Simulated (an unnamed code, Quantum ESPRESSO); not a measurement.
# Bands by layer and vacuum level of monolayer H-MoTe2, part 4 of 6

How far below the vacuum do the levels of monolayer H-MoTe2 lie, and where along the normal do they sit?

What experiments report for this system:
- Band energy, valence band maximum at K minus valence band top at Gamma: 0.615 eV (ARPES (He I, 21.2 eV); pristine exfoliated monolayer, measured at 30-40 K). “Direct Measurement of the Electronic Structure and band gap nature of atomic-layer-thick 2H-MoTe2”, 2020, arxiv:2001.05894.
- Spin–orbit splitting, valence band spin splitting at K: 212 meV (ARPES, Gaussian fit of EDC; pristine exfoliated monolayer, measured at 30-40 K). “Direct Measurement of the Electronic Structure and band gap nature of atomic-layer-thick 2H-MoTe2”, 2020, arxiv:2001.05894.

The unnamed code and Quantum ESPRESSO 7.5; DFT, PBE, plane-wave PAW, default files, scalar-relativistic (the session's first sound run).

So far. Step 4 (Layer-resolved bands, DOS and potential): The largest force component on a free atom is 0.131 eV/Å. The relaxation held a dispersion term that this run leaves out, so the two needn't agree; the term doesn't enter the levels.

## (7) The same cell in Quantum ESPRESSO

This step: DFT, PBE, plane waves, ultrasoft GBRV pseudopotentials, scalar-relativistic (Quantum ESPRESSO 7.5).

The main run's cell is run in Quantum ESPRESSO, with other potentials, to see which digits hang on the program.

scf.in reads:

```
&control
  calculation = 'scf'
  prefix = 'pes'
  outdir = './tmp'
  pseudo_dir = './pp'
  tprnfor = .true.
/
&system
  ibrav = 0
  nat = 3
  ntyp = 2
  ecutwfc = 40.0
  ecutrho = 200.0
  occupations = 'smearing'
  nbnd = 21
  smearing = 'fd'
  degauss = 0.00147
/
&electrons
  conv_thr = 3e-09
  mixing_beta = 0.3
  electron_maxstep = 120
  mixing_mode = 'local-TF'
/
ATOMIC_SPECIES
Te 127.6000 te_pbe_v1.uspp.F.UPF
Mo 95.9500 mo_pbe_v1.uspp.F.UPF
CELL_PARAMETERS angstrom
 3.518200000 0.000000000 0.000000000
 -1.759100000 3.046850576 0.000000000
 0.000000000 0.000000000 18.605188800
ATOMIC_POSITIONS crystal
Te 0.666666667 0.333333333 0.597398555
Mo 0.333333333 0.666666667 0.500000000
Te 0.666666667 0.333333333 0.402601445
K_POINTS automatic
12 12 1 0 0 0
```

Launch:

```bash
OMP_NUM_THREADS=1 mpirun -n 8 pw.x -nk 8 -in scf.in > scf.out
```

What it wrote:

```text
Program PWSCF v.7.5 starts

     This program is part of the open-source Quantum ESPRESSO suite
     for quantum simulation of materials; please cite
         "P. Giannozzi et al., J. Phys.:Condens. Matter 21 395502 (2009);
         "P. Giannozzi et al., J. Phys.:Condens. Matter 29 465901 (2017);
         "P. Giannozzi et al., J. Chem. Phys. 152 154105 (2020);
          URL
     in publications or presentations arising from this work. More details at

     Parallel version (MPI & OpenMP), running on       8 processor cores
     Number of MPI processes:                 8
     Threads/MPI process:                     1

     MPI processes distributed on     1 nodes
     8176 MiB available memory on the printing compute node when the environment starts

     Current dimensions of program PWSCF are:
     Max number of different atomic species (ntypx) = 10
     Max number of k-points (npk) =  40000
     Max angular momentum in pseudopotentials (lmaxx) =  4
     Message from routine setup:
     using ibrav=0 with symmetry is DISCOURAGED, use correct ibrav instead

     K-points division:     npool     =       8
     Subspace diagonalization in iterative solution of the eigenvalue problem:
     a serial algorithm will be used

     G-vector sticks info
     --------------------
     sticks:   dense  smooth     PW     G-vecs:    dense   smooth      PW
     Sum         595     499    151                64137    46179    7715

     Using Slab Decomposition

     bravais-lattice index     =            0
     lattice parameter (alat)  =       6.6484  a.u.
     unit-cell volume          =    1345.8677 (a.u.)^3
     number of atoms/cell      =            3
     number of atomic types    =            2
     number of electrons       =        26.00
     number of Kohn-Sham states=           21
     kinetic-energy cutoff     =      40.0000  Ry
     charge density cutoff     =     200.0000  Ry
     scf convergence threshold =      3.0E-09
     mixing beta               =       0.3000
     number of iterations used =            8  local-TF  mixing
     Exchange-correlation= SLA  PW   PBE  PBE
                           (   1   4   3   4   0   0   0)

     celldm(1)=   6.648434  celldm(2)=   0.000000  celldm(3)=   0.000000
     celldm(4)=   0.000000  celldm(5)=   0.000000  celldm(6)=   0.000000

     crystal axes: (cart. coord. in units of alat)
               a(1) = (   1.000000   0.000000   0.000000 )
               a(2) = (  -0.500000   0.866025   0.000000 )
               a(3) = (   0.000000   0.000000   5.288269 )

     reciprocal axes: (cart. coord. in units 2 pi/alat)
               b(1) = (  1.000000  0.577350 -0.000000 )
               b(2) = (  0.000000  1.154701  0.000000 )
               b(3) = (  0.000000 -0.000000  0.189098 )

     PseudoPot. # 1 for Te read from file:
     ./pp/te_pbe_v1.uspp.F.UPF
     Pseudo is Ultrasoft + core correction, Zval =  6.0
     Generated by new atomic code, or converted to UPF format
     Using radial grid of  891 points,  5 beta functions with:
                l(1) =   0
                l(2) =   0
                l(3) =   1
                l(4) =   1
                l(5) =   2
     Q(r) pseudized with  6 coefficients,  rinner =    1.800   1.800   1.800
                                                       1.800   1.800

     PseudoPot. # 2 for Mo read from file:
     ./pp/mo_pbe_v1.uspp.F.UPF
     Pseudo is Ultrasoft + core correction, Zval = 14.0
     Generated by new atomic code, or converted to UPF format
     Using radial grid of  889 points,  6 beta functions with:
                l(1) =   0
                l(2) =   0
                l(3) =   1
                l(4) =   1
                l(5) =   2
                l(6) =   2
     Q(r) pseudized with  6 coefficients,  rinner =    1.000   1.000   1.000
                                                       1.000   1.000

     atomic species   valence    mass     pseudopotential
     Te                6.00   127.60000     Te( 1.00)
     Mo               14.00    95.95000     Mo( 1.00)

     12 Sym. Ops. (no inversion) found

   Cartesian axes

     site n.     atom                  positions (alat units)
         1        Te     tau(   1) = (   0.5000000   0.2886751   3.1592044  )
         2        Mo     tau(   2) = (  -0.0000000   0.5773503   2.6441346  )
         3        Te     tau(   3) = (   0.5000000   0.2886751   2.1290648  )

     number of k points=    19  Fermi-Dirac smearing, width (Ry)=  0.0015
                       cart. coord. in units 2pi/alat
        k(    1) = (   0.0000000   0.0000000   0.0000000), wk =   0.0138889
        k(    2) = (   0.0000000   0.0962250   0.0000000), wk =   0.0833333
        k(    3) = (   0.0000000   0.1924501   0.0000000), wk =   0.0833333
        k(    4) = (   0.0000000   0.2886751   0.0000000), wk =   0.0833333
        k(    5) = (   0.0000000   0.3849002   0.0000000), wk =   0.0833333
        k(    6) = (   0.0000000   0.4811252   0.0000000), wk =   0.0833333
        k(    7) = (   0.0000000  -0.5773503   0.0000000), wk =   0.0416667
        k(    8) = (   0.0833333   0.1443376   0.0000000), wk =   0.0833333
        k(    9) = (   0.0833333   0.2405626   0.0000000), wk =   0.1666667
        k(   10) = (   0.0833333   0.3367877   0.0000000), wk =   0.1666667
        k(   11) = (   0.0833333   0.4330127   0.0000000), wk =   0.1666667
        k(   12) = (   0.0833333   0.5292377   0.0000000), wk =   0.1666667
        k(   13) = (   0.1666667   0.2886751   0.0000000), wk =   0.0833333
        k(   14) = (   0.1666667   0.3849002   0.0000000), wk =   0.1666667
        k(   15) = (   0.1666667   0.4811252   0.0000000), wk =   0.1666667
        k(   16) = (   0.1666667   0.5773503   0.0000000), wk =   0.0833333
        k(   17) = (   0.2500000   0.4330127   0.0000000), wk =   0.0833333
        k(   18) = (   0.2500000   0.5292377   0.0000000), wk =   0.1666667
        k(   19) = (   0.3333333   0.5773503   0.0000000), wk =   0.0277778

     Dense  grid:    64137 G-vectors     FFT dimensions: (  30,  30, 160)

     Smooth grid:    46179 G-vectors     FFT dimensions: (  27,  27, 144)

     Initial potential from superposition of free atoms

     starting charge      25.9985, renormalised to      26.0000

     negative rho (up, down):  2.228E-03 0.000E+00
     Starting wfcs are   21 randomized atomic wfcs

     Self-consistent Calculation

[...]
Davidson diagonalization with overlap
     ethr =  2.58E-06,  avg # of iterations =  4.2

     negative rho (up, down):  2.510E-03 0.000E+00

     total energy              =    -192.38703844 Ry
     estimated scf accuracy    <       0.00025871 Ry

     iteration # 10     ecut=    40.00 Ry     beta= 0.30
     Davidson diagonalization with overlap
     ethr =  9.95E-07,  avg # of iterations =  5.5

     negative rho (up, down):  2.268E-03 0.000E+00

     total energy              =    -192.38707137 Ry
     estimated scf accuracy    <       0.00002838 Ry

     iteration # 11     ecut=    40.00 Ry     beta= 0.30
     Davidson diagonalization with overlap
     ethr =  1.09E-07,  avg # of iterations =  2.0

     negative rho (up, down):  2.182E-03 0.000E+00

     total energy              =    -192.38707871 Ry
     estimated scf accuracy    <       0.00000472 Ry

     iteration # 12     ecut=    40.00 Ry     beta= 0.30
     Davidson diagonalization with overlap
     ethr =  1.81E-08,  avg # of iterations =  2.0

     negative rho (up, down):  2.206E-03 0.000E+00

     total energy              =    -192.38707847 Ry
     estimated scf accuracy    <       0.00000200 Ry

     iteration # 13     ecut=    40.00 Ry     beta= 0.30
     Davidson diagonalization with overlap
     ethr =  7.70E-09,  avg # of iterations =  1.7

     negative rho (up, down):  2.219E-03 0.000E+00

     total energy              =    -192.38707861 Ry
     estimated scf accuracy    <       0.00000034 Ry

     iteration # 14     ecut=    40.00 Ry     beta= 0.30
     Davidson diagonalization with overlap
     ethr =  1.30E-09,  avg # of iterations =  2.0

     negative rho (up, down):  2.223E-03 0.000E+00

     total energy              =    -192.38707872 Ry
     estimated scf accuracy    <       0.00000002 Ry

     iteration # 15     ecut=    40.00 Ry     beta= 0.30
     Davidson diagonalization with overlap
     ethr =  9.04E-11,  avg # of iterations =  3.3

     negative rho (up, down):  2.222E-03 0.000E+00

     End of self-consistent calculation

          k = 0.0000 0.0000 0.0000 (  5771 PWs)   bands (ev):

   -59.9949 -34.1588 -34.0226 -34.0226 -11.9779 -11.0477  -4.3339  -1.1200
    -0.9070  -0.9070  -0.1262  -0.1262   0.1933   3.8577   3.8577   4.1219
     4.1219   4.5536   5.0193   5.5893   7.0538

          k = 0.0000 0.0962 0.0000 (  5783 PWs)   bands (ev):

   -59.9942 -34.1570 -34.0313 -34.0246 -11.8804 -10.9791  -4.2268  -1.2848
    -1.1290  -0.8265  -0.2584  -0.0707   0.1904   3.4521   3.5438   3.9091
     3.9423   4.7040   5.1392   5.7458   7.3877

          k = 0.0000 0.1925 0.0000 (  5771 PWs)   bands (ev):

   -59.9925 -34.1520 -34.0552 -34.0302 -11.5971 -10.7799  -3.9309  -1.7207
    -1.6784  -0.5985  -0.5804  -0.1529   0.1236   2.6738   2.9285   3.4262
     4.1213   5.0263   5.4835   6.0584   7.7003

          k = 0.0000 0.2887 0.0000 (  5742 PWs)   bands (ev):

   -59.9901 -34.1451 -34.0875 -34.0379 -11.1589 -10.4744  -3.5674  -2.5003
    -2.2741  -0.9549  -0.5015  -0.2668  -0.0936   2.1959   2.9128   2.9505
     4.2762   5.5248   6.0229   6.4952   7.6103

          k = 0.0000 0.3849 0.0000 (  5738 PWs)   bands (ev):

   -59.9876 -34.1383 -34.1197 -34.0455 -10.6323 -10.1152  -3.7661  -3.0265
    -2.8284  -1.2784  -0.8021  -0.2704   0.0891   2.1710   2.5104   3.3520
     4.3612   6.1189   6.4639   6.6077   7.0935

          k = 0.0000 0.4811 0.0000 (  5742 PWs)   bands (ev):

   -59.9859 -34.1431 -34.1332 -34.0511 -10.1530  -9.8014  -4.4637  -3.6707
    -2.6924  -1.4916  -0.9470  -0.1730   0.3615   2.2776   2.3494   3.7871
     4.3926   5.1815   6.5952   6.8792   7.4685

          k = 0.0000-0.5774 0.0000 (  5770 PWs)   bands (ev):

   -59.9852 -34.1517 -34.1314 -34.0531  -9.9453  -9.6711  -4.7724  -3.9255
    -2.6527  -1.5656  -0.9867  -0.0479   0.4614   2.2075   2.4836   3.9730
     4.3991   4.6298   6.5740   7.2382   7.3877

          k = 0.0833 0.1443 0.0000 (  5773 PWs)   bands (ev):

   -59.9930 -34.1536 -34.0472 -34.0289 -11.6900 -10.8450  -4.0242  -1.5321
    -1.5223  -0.6875  -0.5985   0.0108   0.1587   2.9209   2.9908   3.4865
     4.0640   4.9284   5.3742   5.9750   7.6033

          k = 0.0833 0.2406 0.0000 (  5750 PWs)   bands (ev):

[...]
4.1871   5.3452   5.8253   6.3664   7.9872

          k = 0.0833 0.3368 0.0000 (  5726 PWs)   bands (ev):

[...]
4.2387   5.9337   6.4365   6.8996   7.2660

          k = 0.0833 0.4330 0.0000 (  5749 PWs)   bands (ev):

[...]
4.2175   5.8762   6.7155   6.9775   7.5800

          k = 0.0833 0.5292 0.0000 (  5753 PWs)   bands (ev):

[...]
4.1364   4.9118   7.1927   7.4280   7.7078

          k = 0.1667 0.2887 0.0000 (  5739 PWs)   bands (ev):

[...]
4.1882   5.8618   6.3610   6.8627   7.8508

          k = 0.1667 0.3849 0.0000 (  5751 PWs)   bands (ev):

[...]
4.2164   6.4618   6.8582   6.9953   7.5112

          k = 0.1667 0.4811 0.0000 (  5748 PWs)   bands (ev):

[...]
4.3289   5.5708   7.4147   7.4472   8.0153

          k = 0.1667 0.5774 0.0000 (  5752 PWs)   bands (ev):

   -59.9847 -34.1412 -34.1298 -34.0730  -9.8085  -9.5633  -4.4387  -3.8623
    -2.5761  -2.0074  -1.4214  -0.9656   0.5476   2.1620   2.7756   3.0879
     4.4050   5.0239   7.5596   7.7872   8.1854

          k = 0.2500 0.4330 0.0000 (  5759 PWs)   bands (ev):

   -59.9852 -34.1314 -34.1280 -34.0771 -10.0072  -9.6853  -3.9407  -3.4883
    -2.4203  -2.2254  -1.9867  -0.7431   0.4232   2.1676   2.5724   2.7258
     4.4260   6.1338   7.0857   7.5219   7.5995

          k = 0.2500 0.5292 0.0000 (  5745 PWs)   bands (ev):

   -59.9843 -34.1298 -34.1289 -34.0899  -9.7291  -9.4986  -4.0451  -3.8073
    -2.6668  -2.2486  -2.1515  -0.9867   0.6110   2.0363   2.6463   3.0061
     4.6720   5.4889   6.6717   7.7924   8.4126

          k = 0.3333 0.5774 0.0000 (  5775 PWs)   bands (ev):

   -59.9840 -34.1280 -34.1206 -34.1044  -9.6288  -9.4273  -3.8731  -3.7351
    -3.1607  -2.3174  -2.2319  -1.0708   0.7383   1.8867   2.5054   3.2870
     4.8439   5.7925   5.8119   8.0163   9.0586

     the Fermi energy is     1.3908 ev

!    total energy              =    -192.38707873 Ry
     estimated scf accuracy    <          1.6E-09 Ry
     smearing contrib. (-TS)   =      -0.00000000 Ry
     internal energy E=F+TS    =    -192.38707873 Ry

     The total energy is F=E-TS. E is the sum of the following terms:
     one-electron contribution =    -774.29886472 Ry
     hartree contribution      =     388.88773081 Ry
     xc contribution           =     -48.33144381 Ry
     ewald contribution        =     241.35549899 Ry

     convergence has been achieved in  15 iterations

     negative rho (up, down):  2.222E-03 0.000E+00

     Forces acting on atoms (cartesian axes, Ry/au):

     atom    1 type  1   force =     0.00000000    0.00000000    0.00969204
     atom    2 type  2   force =     0.00000000    0.00000000    0.00000000
     atom    3 type  1   force =     0.00000000    0.00000000   -0.00969204

     Total force =     0.013707     Total SCF correction =     0.000019

     XML data file, charge density, pseudopotentials, collected wavefunctions

     Called by init_run:

     Called by electrons:

     Called by c_bands:

     Called by *egterg:

     Called by h_psi:

     General routines

     Parallel routines

=------------------------------------------------------------------------------=
   JOB DONE.
=------------------------------------------------------------------------------=
```

This step gave:

```
free energy  : -2617.5596 eV
Fermi energy : 1.391 eV
```

## (8) Quantum ESPRESSO: planar potential

pp.x writes the bare plus Hartree potential and average.x takes its planar mean, whose flat part in the vacuum is the vacuum level.

pp.in reads:

```
&inputpp
  prefix = 'pes'
  outdir = './tmp'
  filplot = 'v.dat'
  plot_num = 11
/
```

average.in reads:

```
1
v.dat
1.0
400
3
3.779
```

Launch:

```bash
OMP_NUM_THREADS=1 pp.x -in pp.in > pp.out
OMP_NUM_THREADS=1 average.x < average.in > average.out
```

What it wrote:

```text
[banner, memory and clock lines left out]
Program POST-PROC v.7.5 starts

          URL

     ./tmp/pes.save/

     IMPORTANT: XC functional enforced from input :
     Exchange-correlation= PBE
                           (   1   4   3   4   0   0   0)
     Any further DFT definition will be discarded
     Please, verify this is what you really want

     G-vector sticks info

     negative rho (up, down):  2.222E-03 0.000E+00

     Calling punch_plot, plot_num =  11
     Writing data to file  v.dat
     Message from routine chdens:
     namelist plot not found or invalid, exiting
```

Numbers from this step:

| Item | Value |
| --- | --- |
| ionisation potential, upper face | 4.814 eV |
| upper vacuum level less the lowest empty level (Kohn–Sham affinity) | 3.665 eV |
| ionisation potential, lower face | 4.814 eV |

From the valence-band maximum. The planar mean, electrostatic potential by z:

| z (Å) | planar mean, electrostatic potential (eV) |
| --- | --- |
| 0 | 4.81 |
| 1 | 4.81 |
| 2 | 4.81 |
| 3 | 4.81 |
| 4 | 4.81 |
| 5 | 4.75 |
| 6 | 3.76 |
| 7 | 10.8 |
| 8 | 9.17 |
| 9 | -16.5 |
| 10 | -5.84 |
| 11 | 21.1 |
| 12 | 0.858 |
| 13 | 4.46 |
| 14 | 4.79 |
| 15 | 4.81 |
| 16 | 4.81 |
| 17 | 4.81 |
| 18 | 4.81 |

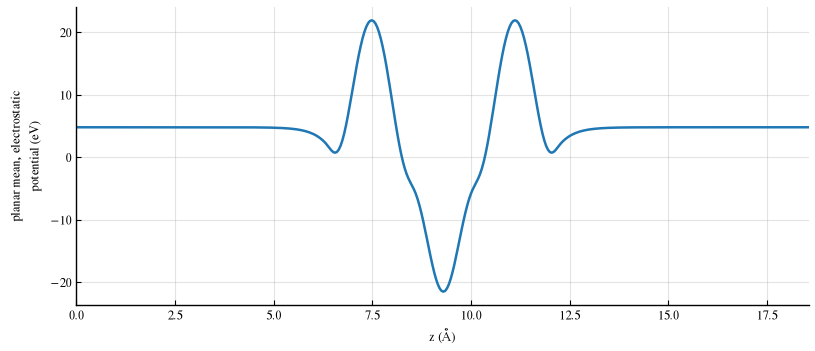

Planar mean, electrostatic potential against z.

(Part 4 of 6 ends here.)

[Logs are printed without paths, hosts, clocks, repeated set-up lines and the standing remarks that a program may print on its own settings, such as how far it seeks lower states.]

[Hosts, paths, dates, database ids (printed as entryN), source tags and the programs' standing remarks are cut or masked in the printed files.]

[Maps of the electrostatic potential energy from the unnamed code leave out the sawtooth potential of an applied field or a dipole correction, so their vacuum need not be flat; work functions include it.]
